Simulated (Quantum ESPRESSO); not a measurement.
# BaCo2As2: parallel and opposed starts

Does BaCo2As2 prefer parallel or opposed moments?

Method: PBEsol; plane waves with GBRV 1.5 PBEsol potentials, no spin-orbit coupling, in Quantum ESPRESSO 7.5.

## Step 1: Starting point

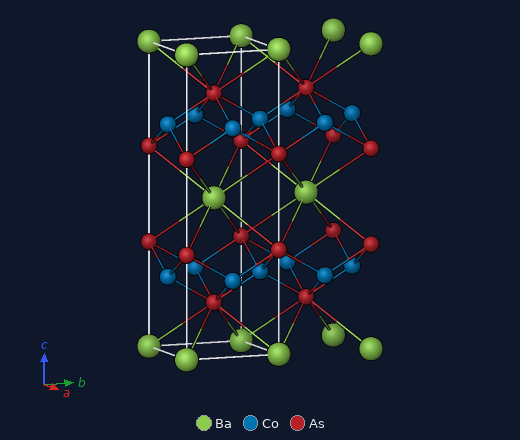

Start, viewed slightly off an axis; barium green, cobalt blue, arsenic red. 1×2×1 cells are drawn. This picture shows the conventional cell, with its axes. Some periodic images of atoms are drawn too.

The cell comes from Materials Project 2023-11-01, a database of computed structures, and need not be the stable phase.

## Step 2: Start 1: ferro ++

The signs are those of the starting moments on the seeded atoms, the atoms that are given a moment.

pw.in

```
&CONTROL
  calculation = 'scf'
  prefix = 'pwscf'
  outdir = './tmp'
  pseudo_dir = './pseudo'
  disk_io = 'nowf'
/
&SYSTEM
  ibrav = 0
  celldm(1) = 8
  nat = 5
  ntyp = 3
  ecutwfc = 40
  ecutrho = 280
  nbnd = 39
  occupations = 'smearing'
  smearing = 'fd'
  degauss = 0.00367493
  nspin = 2
  starting_magnetization(1) = 0
  starting_magnetization(2) = 0.1176
  starting_magnetization(3) = 0
/
&ELECTRONS
  conv_thr = 1d-08
  electron_maxstep = 150
  mixing_beta = 0.3
/
ATOMIC_SPECIES
Ba    137.3270 ba_pbesol_v1.uspp.F.UPF
Co     58.9332 co_pbesol_v1.2.uspp.F.UPF
As     74.9216 as_pbesol_v1.uspp.F.UPF
CELL_PARAMETERS alat
  -0.4726601509553    0.4726601509553    1.4634997264498
   0.4726601509553   -0.4726601509553    1.4634997264498
   0.4726601509553    0.4726601509553   -1.4634997264498
ATOMIC_POSITIONS crystal
Ba      0.0000000000    0.0000000000    0.0000000000
Co      0.7500000000    0.2500000000    0.5000000000
Co      0.2500000000    0.7500000000    0.5000000000
As      0.6570818800    0.6570818800    0.0000000000
As      0.3429181200    0.3429181200    0.0000000000
K_POINTS automatic
16 16 16 0 0 0
```

Command:

```bash
> OMP_NUM_THREADS=1 mpirun -n 4 pw.x -nk 4 -in pw.in > pw.out
```

Output:

```text
Program PWSCF v.7.5 starts

     Message from routine setup:
     using ibrav=0 with symmetry is DISCOURAGED, use correct ibrav instead

     K-points division:     npool     =       4
     Subspace diagonalization in iterative solution of the eigenvalue problem:

     G-vector sticks info
     --------------------
     sticks:   dense  smooth     PW     G-vecs:    dense   smooth      PW
     Sum        2791    1583    561                53007    22875    4781

     Using Slab Decomposition

     bravais-lattice index     =            0
     lattice parameter (alat)  =       8.0000  a.u.
     unit-cell volume          =     669.6079 (a.u.)^3
     number of atoms/cell      =            5
     number of atomic types    =            3
     number of electrons       =        54.00
     number of Kohn-Sham states=           39
     kinetic-energy cutoff     =      40.0000  Ry
     charge density cutoff     =     280.0000  Ry
     scf convergence threshold =      1.0E-08
     mixing beta               =       0.3000
     number of iterations used =            8  plain     mixing
     Exchange-correlation= SLA  PW   PSX  PSC
                           (   1   4  10   8   0   0   0)

     celldm(1)=   8.000000  celldm(2)=   0.000000  celldm(3)=   0.000000
     celldm(4)=   0.000000  celldm(5)=   0.000000  celldm(6)=   0.000000

     crystal axes: (cart. coord. in units of alat)
               a(1) = (  -0.472660   0.472660   1.463500 )
               a(2) = (   0.472660  -0.472660   1.463500 )
               a(3) = (   0.472660   0.472660  -1.463500 )

     reciprocal axes: (cart. coord. in units 2 pi/alat)
               b(1) = ( -0.000000  1.057843  0.341647 )
               b(2) = (  1.057843 -0.000000  0.341647 )
               b(3) = (  1.057843  1.057843  0.000000 )

     PseudoPot. # 1 for Ba read from file:
     ba_pbesol_v1.uspp.F.UPF
     Pseudo is Ultrasoft + core correction, Zval = 10.0
     Generated by new atomic code, or converted to UPF format
     Using radial grid of  907 points,  7 beta functions with:
                l(1) =   0
                l(2) =   0
                l(3) =   1
                l(4) =   1
                l(5) =   2
                l(6) =   2
                l(7) =   3
     Q(r) pseudized with  6 coefficients,  rinner =    1.700   1.700   1.700
                                                       1.700   1.700   1.700
                                                       1.700

     PseudoPot. # 2 for Co read from file:
     co_pbesol_v1.2.uspp.F.UPF
     Pseudo is Ultrasoft + core correction, Zval = 17.0
     Generated by new atomic code, or converted to UPF format
     Using radial grid of  863 points,  6 beta functions with:
                l(1) =   0
                l(2) =   0
                l(3) =   1
                l(4) =   1
                l(5) =   2
                l(6) =   2
     Q(r) pseudized with  8 coefficients,  rinner =    1.200   1.200   1.200
                                                       1.200   1.200

     PseudoPot. # 3 for As read from file:
     as_pbesol_v1.uspp.F.UPF
     Pseudo is Ultrasoft + core correction, Zval =  5.0
     Generated by new atomic code, or converted to UPF format
     Using radial grid of  875 points,  6 beta functions with:
                l(1) =   0
                l(2) =   0
                l(3) =   1
                l(4) =   1
                l(5) =   2
                l(6) =   2
     Q(r) pseudized with  8 coefficients,  rinner =    1.300   1.300   1.300
                                                       1.300   1.300

     atomic species   valence    mass     pseudopotential
     Ba               10.00   137.32700     Ba( 1.00)
     Co               17.00    58.93320     Co( 1.00)
     As                5.00    74.92160     As( 1.00)

     Starting magnetic structure
     atomic species   magnetization
     Ba              0.000
     Co              0.118
     As              0.000

     16 Sym. Ops., with inversion, found

   Cartesian axes

     site n.     atom                  positions (alat units)
         1        Ba     tau(   1) = (   0.0000000   0.0000000   0.0000000  )
         2        Co     tau(   2) = (   0.0000000   0.4726602   0.7317499  )
         3        Co     tau(   3) = (   0.4726602   0.0000000   0.7317499  )
         4        As     tau(   4) = (   0.0000000   0.0000000   1.9232783  )
         5        As     tau(   5) = (   0.0000000   0.0000000   1.0037211  )

     number of k points=   349  Fermi-Dirac smearing, width (Ry)=  0.0037

     Number of k-points >= 100: set verbosity='high' to print them.

     Dense  grid:    53007 G-vectors     FFT dimensions: (  72,  72,  72)

     Smooth grid:    22875 G-vectors     FFT dimensions: (  54,  54,  54)

     Check: negative core charge=   -0.000011
     Generating pointlists ...
     new r_m :   0.3347 (alat units)  2.6773 (a.u.) for type    1
     new r_m :   0.2249 (alat units)  1.7996 (a.u.) for type    2
     new r_m :   0.2249 (alat units)  1.7996 (a.u.) for type    3

     Initial potential from superposition of free atoms

     starting charge      51.9857, renormalised to      54.0000

     negative rho (up, down):  4.987E-02 4.987E-02
     Starting wfcs are   47 randomized atomic wfcs

     Self-consistent Calculation

     iteration #  1     ecut=    40.00 Ry     beta= 0.30
     Davidson diagonalization with overlap
     ethr =  1.00E-02,  avg # of iterations =  4.0

     negative rho (up, down):  4.587E-02 4.538E-02

     total energy              =    -738.12443663 Ry
     estimated scf accuracy    <      22.98927931 Ry

     total magnetization       =     2.17 Bohr mag/cell
     absolute magnetization    =     2.95 Bohr mag/cell

     iteration #  2     ecut=    40.00 Ry     beta= 0.30
     Davidson diagonalization with overlap
     ethr =  1.00E-02,  avg # of iterations =  3.0

     negative rho (up, down):  4.519E-02 4.476E-02

     total energy              =    -745.90207843 Ry
     estimated scf accuracy    <      32.23169030 Ry

     total magnetization       =     0.17 Bohr mag/cell
     absolute magnetization    =     0.23 Bohr mag/cell

     iteration #  3     ecut=    40.00 Ry     beta= 0.30
     Davidson diagonalization with overlap
     ethr =  1.00E-02,  avg # of iterations =  2.0

     negative rho (up, down):  4.480E-02 4.446E-02

     total energy              =    -746.11079556 Ry
     estimated scf accuracy    <       5.30162514 Ry

     total magnetization       =     0.52 Bohr mag/cell
     absolute magnetization    =     0.84 Bohr mag/cell

     [... further iterations left out ...]

     iteration # 14     ecut=    40.00 Ry     beta= 0.30
     Davidson diagonalization with overlap
     ethr =  6.96E-08,  avg # of iterations =  1.5

     negative rho (up, down):  4.333E-02 4.354E-02

     total energy              =    -746.90527965 Ry
     estimated scf accuracy    <       0.00000383 Ry

     total magnetization       =     1.16 Bohr mag/cell
     absolute magnetization    =     1.27 Bohr mag/cell

     iteration # 15     ecut=    40.00 Ry     beta= 0.30
     Davidson diagonalization with overlap
     ethr =  7.09E-09,  avg # of iterations =  4.7

     negative rho (up, down):  4.333E-02 4.354E-02

     total energy              =    -746.90528385 Ry
     estimated scf accuracy    <       0.00000026 Ry

     total magnetization       =     1.15 Bohr mag/cell
     absolute magnetization    =     1.25 Bohr mag/cell

     iteration # 16     ecut=    40.00 Ry     beta= 0.30
     Davidson diagonalization with overlap
     ethr =  4.78E-10,  avg # of iterations =  2.9

     negative rho (up, down):  4.333E-02 4.354E-02

     total energy              =    -746.90528396 Ry
     estimated scf accuracy    <       0.00000017 Ry

     total magnetization       =     1.15 Bohr mag/cell
     absolute magnetization    =     1.26 Bohr mag/cell

     iteration # 17     ecut=    40.00 Ry     beta= 0.30
     Davidson diagonalization with overlap
     ethr =  3.15E-10,  avg # of iterations =  1.4

     negative rho (up, down):  4.333E-02 4.354E-02

     Magnetic moment per site  (integrated on atomic sphere of radius R)
     atom   1 (R=0.335)  charge=  7.9621  magn=  0.0170
     atom   2 (R=0.225)  charge= 15.2581  magn=  0.5558
     atom   3 (R=0.225)  charge= 15.2581  magn=  0.5558
     atom   4 (R=0.225)  charge=  2.3889  magn= -0.0039
     atom   5 (R=0.225)  charge=  2.3889  magn= -0.0039

     End of self-consistent calculation

     Number of k-points >= 100: set verbosity='high' to print the bands.

     the Fermi energy is    11.2565 ev

!    total energy              =    -746.90528398 Ry
     estimated scf accuracy    <          6.3E-09 Ry
     smearing contrib. (-TS)   =      -0.00200466 Ry
     internal energy E=F+TS    =    -746.90327931 Ry

     The total energy is F=E-TS. E is the sum of the following terms:
     one-electron contribution =    -602.26188465 Ry
     hartree contribution      =     325.44911255 Ry
     xc contribution           =    -155.14788701 Ry
     ewald contribution        =    -314.94262020 Ry

     total magnetization       =     1.15 Bohr mag/cell
     absolute magnetization    =     1.26 Bohr mag/cell

     convergence has been achieved in  17 iterations

=------------------------------------------------------------------------------=
   JOB DONE.
=------------------------------------------------------------------------------=
```

It took 44 min on 4 MPI ranks of Intel Xeon at 2.50GHz (Skylake/Cascade Lake), shared host; peak memory 1.9 GiB.

Spin moment in the atom's sphere by atom:

```
atom  spin moment in the atom's sphere (μB)
 Ba1                                  0.017
 Co2                                  0.556
 Co3                                  0.556
 As4                                 -0.004
 As5                                 -0.004
```

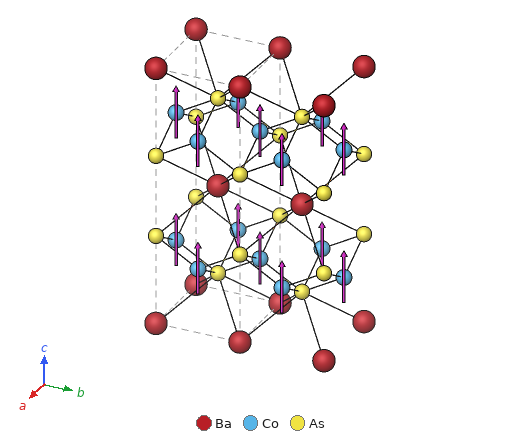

Spin moment in the atom's sphere as arrows, the longest 0.556 μB. Up and down stand for the sign. Arrows give size and sign along the axis of quantisation, drawn up and down the page. 1×2×1 conventional cells are drawn. Some periodic images of atoms are drawn too.

Read from the output:

| Property | Result |
| --- | --- |
| smearing term TS | 0.02727 eV |
| magnetization | 1.151 μB |
| absolute magnetization | 1.256 μB |
| final state | ferromagnetic |

## Step 3: Run 2, typed as antiferro +−

Changes to pw.in since step 2:

```diff
@@ -11,6 +11,6 @@
   nat = 5
-  ntyp = 3
+  ntyp = 4
   ecutwfc = 40
   ecutrho = 280
-  nbnd = 39
+  nbnd = 37
   occupations = 'smearing'
@@ -21,3 +21,4 @@
   starting_magnetization(2) = 0.1176
-  starting_magnetization(3) = 0
+  starting_magnetization(3) = -0.1176
+  starting_magnetization(4) = 0
 /
@@ -30,3 +31,4 @@
 Ba    137.3270 ba_pbesol_v1.uspp.F.UPF
-Co     58.9332 co_pbesol_v1.2.uspp.F.UPF
+Co1    58.9332 co_pbesol_v1.2.uspp.F.UPF
+Co2    58.9332 co_pbesol_v1.2.uspp.F.UPF
 As     74.9216 as_pbesol_v1.uspp.F.UPF
@@ -38,4 +40,4 @@
 Ba      0.0000000000    0.0000000000    0.0000000000
-Co      0.7500000000    0.2500000000    0.5000000000
-Co      0.2500000000    0.7500000000    0.5000000000
+Co1     0.7500000000    0.2500000000    0.5000000000
+Co2     0.2500000000    0.7500000000    0.5000000000
 As      0.6570818800    0.6570818800    0.0000000000
```

Output:

```text
[banner, memory and clock lines left out]
Program PWSCF v.7.5 starts

     Message from routine setup:
     using ibrav=0 with symmetry is DISCOURAGED, use correct ibrav instead

     bravais-lattice index     =            0
     lattice parameter (alat)  =       8.0000  a.u.
     unit-cell volume          =     669.6079 (a.u.)^3
     number of atoms/cell      =            5
     number of atomic types    =            4
     number of electrons       =        54.00
     number of Kohn-Sham states=           37
     kinetic-energy cutoff     =      40.0000  Ry
     charge density cutoff     =     280.0000  Ry
     scf convergence threshold =      1.0E-08
     mixing beta               =       0.3000
     number of iterations used =            8  plain     mixing
     Exchange-correlation= SLA  PW   PSX  PSC
                           (   1   4  10   8   0   0   0)

     celldm(1)=   8.000000  celldm(2)=   0.000000  celldm(3)=   0.000000
     celldm(4)=   0.000000  celldm(5)=   0.000000  celldm(6)=   0.000000

     crystal axes: (cart. coord. in units of alat)
               a(1) = (  -0.472660   0.472660   1.463500 )
               a(2) = (   0.472660  -0.472660   1.463500 )
               a(3) = (   0.472660   0.472660  -1.463500 )

     reciprocal axes: (cart. coord. in units 2 pi/alat)
               b(1) = ( -0.000000  1.057843  0.341647 )
               b(2) = (  1.057843 -0.000000  0.341647 )
               b(3) = (  1.057843  1.057843  0.000000 )

     PseudoPot. # 1 for Ba read from file:
     ba_pbesol_v1.uspp.F.UPF
     Pseudo is Ultrasoft + core correction, Zval = 10.0

     PseudoPot. # 2 for Co read from file:
     co_pbesol_v1.2.uspp.F.UPF
     Pseudo is Ultrasoft + core correction, Zval = 17.0

     PseudoPot. # 3 for Co read from file:
     co_pbesol_v1.2.uspp.F.UPF
     Pseudo is Ultrasoft + core correction, Zval = 17.0

     PseudoPot. # 4 for As read from file:
     as_pbesol_v1.uspp.F.UPF
     Pseudo is Ultrasoft + core correction, Zval =  5.0

     atomic species   valence    mass     pseudopotential
     Ba               10.00   137.32700     Ba( 1.00)
     Co1              17.00    58.93320     Co( 1.00)
     Co2              17.00    58.93320     Co( 1.00)
     As                5.00    74.92160     As( 1.00)

     Starting magnetic structure
     atomic species   magnetization
     Ba              0.000
     Co1             0.118
     Co2            -0.118
     As              0.000

      8 Sym. Ops. (no inversion) found

   Cartesian axes

     site n.     atom                  positions (alat units)
         1        Ba     tau(   1) = (   0.0000000   0.0000000   0.0000000  )
         2        Co1    tau(   2) = (   0.0000000   0.4726602   0.7317499  )
         3        Co2    tau(   3) = (   0.4726602   0.0000000   0.7317499  )
         4        As     tau(   4) = (   0.0000000   0.0000000   1.9232783  )
         5        As     tau(   5) = (   0.0000000   0.0000000   1.0037211  )

     number of k points=   349  Fermi-Dirac smearing, width (Ry)=  0.0037

     Number of k-points >= 100: set verbosity='high' to print them.

     Dense  grid:    53007 G-vectors     FFT dimensions: (  72,  72,  72)

     Smooth grid:    22875 G-vectors     FFT dimensions: (  54,  54,  54)

     Check: negative core charge=   -0.000011
     Generating pointlists ...
     new r_m :   0.3347 (alat units)  2.6773 (a.u.) for type    1
     new r_m :   0.2249 (alat units)  1.7996 (a.u.) for type    2
     new r_m :   0.2249 (alat units)  1.7996 (a.u.) for type    3
     new r_m :   0.2249 (alat units)  1.7996 (a.u.) for type    4

     Initial potential from superposition of free atoms

     starting charge      51.9857, renormalised to      54.0000

     negative rho (up, down):  4.987E-02 4.987E-02
     Starting wfcs are   47 randomized atomic wfcs

     Self-consistent Calculation

     iteration #  1     ecut=    40.00 Ry     beta= 0.30
     Davidson diagonalization with overlap
     ethr =  1.00E-02,  avg # of iterations =  3.3

     negative rho (up, down):  4.566E-02 4.566E-02

     total energy              =    -738.43211665 Ry
     estimated scf accuracy    <      22.30364891 Ry

     total magnetization       =     0.00 Bohr mag/cell
     absolute magnetization    =     2.92 Bohr mag/cell

     iteration #  2     ecut=    40.00 Ry     beta= 0.30
     Davidson diagonalization with overlap
     ethr =  1.00E-02,  avg # of iterations =  3.0

     negative rho (up, down):  4.501E-02 4.501E-02

     total energy              =    -745.85527802 Ry
     estimated scf accuracy    <      31.54574070 Ry

     total magnetization       =     0.00 Bohr mag/cell
     absolute magnetization    =     0.24 Bohr mag/cell

     [... further iterations left out ...]

     iteration # 23     ecut=    40.00 Ry     beta= 0.30
     Davidson diagonalization with overlap
     ethr =  1.12E-10,  avg # of iterations =  4.4

     negative rho (up, down):  4.342E-02 4.342E-02

     total energy              =    -746.90204761 Ry
     estimated scf accuracy    <       0.00000002 Ry

     total magnetization       =     0.00 Bohr mag/cell
     absolute magnetization    =     0.00 Bohr mag/cell

     iteration # 24     ecut=    40.00 Ry     beta= 0.30
     Davidson diagonalization with overlap
     ethr =  4.31E-11,  avg # of iterations =  2.5

     negative rho (up, down):  4.342E-02 4.342E-02

     Magnetic moment per site  (integrated on atomic sphere of radius R)
     atom   1 (R=0.335)  charge=  7.9623  magn=  0.0000
     atom   2 (R=0.225)  charge= 15.2619  magn= -0.0001
     atom   3 (R=0.225)  charge= 15.2620  magn=  0.0004
     atom   4 (R=0.225)  charge=  2.3872  magn=  0.0000
     atom   5 (R=0.225)  charge=  2.3872  magn=  0.0000

     End of self-consistent calculation

     Number of k-points >= 100: set verbosity='high' to print the bands.

     the Fermi energy is    11.2786 ev

!    total energy              =    -746.90204764 Ry
     estimated scf accuracy    <          3.0E-09 Ry
     smearing contrib. (-TS)   =      -0.00397752 Ry
     internal energy E=F+TS    =    -746.89807012 Ry

     The total energy is F=E-TS. E is the sum of the following terms:
     one-electron contribution =    -602.33495390 Ry
     hartree contribution      =     325.51316169 Ry
     xc contribution           =    -155.13365772 Ry
     ewald contribution        =    -314.94262020 Ry

     total magnetization       =     0.00 Bohr mag/cell
     absolute magnetization    =     0.00 Bohr mag/cell

     convergence has been achieved in  24 iterations
```

Wall time 58 min (4 MPI ranks); peak memory 1.9 GiB; 3.9 h of CPU time.

Spin moment in the atom's sphere by atom:

```
atom  spin moment in the atom's sphere (μB)
 Ba1                                 0.0000
 Co2                                -0.0001
 Co3                                 0.0004
 As4                                 0.0000
 As5                                 0.0000
```

This step gave:

| Item | Value |
| --- | --- |
| smearing term TS | 0.05412 eV |
| magnetization | 0 μB |
| absolute magnetization | 0 μB |
| final state | non-magnetic |

## Step 4: The states side by side

An order is kept where moments of 0.15 μB or more survive with the typed signs; meshes match where a doubled cell samples the same k points as the first cell.

Orders:

```
       start    final state  typed order kept  energy over the lowest (meV a seeded atom)  largest site moment (μB)  net moment (μB a cell of the first run)  mesh matched  CPU time (s)
    ferro ++  ferromagnetic               yes                                           0                    0.5558                                    1.151           yes         10071
antiferro +-   non-magnetic                no                                       22.02                         0                                        0           yes         13946
```

## Step 5: What came out

- lowest state found: ferromagnetic (from ferro ++)
- largest site moment: 0.556 μB
- state without moments: 22.0 meV a seeded atom higher

**Reading.** At this level spin polarisation gains little. 1 start lost its moments. This is the lowest of 2 collinear or spinless starts, no proof of the ground state.

[Logs and program files are shortened in this print: banners, set-up blocks, solver, clock and traceback lines can be left out without a mark of their own.]

[Logs are printed without paths, hosts, clocks, repeated set-up lines and the standing remarks that a program may print on its own settings, such as how far it seeks lower states.]

[Hosts, paths, dates, database ids (printed as entryN), source tags and the programs' standing remarks are cut or masked in the printed files.]

[Where a cell is said to come from a database of computed structures, the database is the Materials Project.]
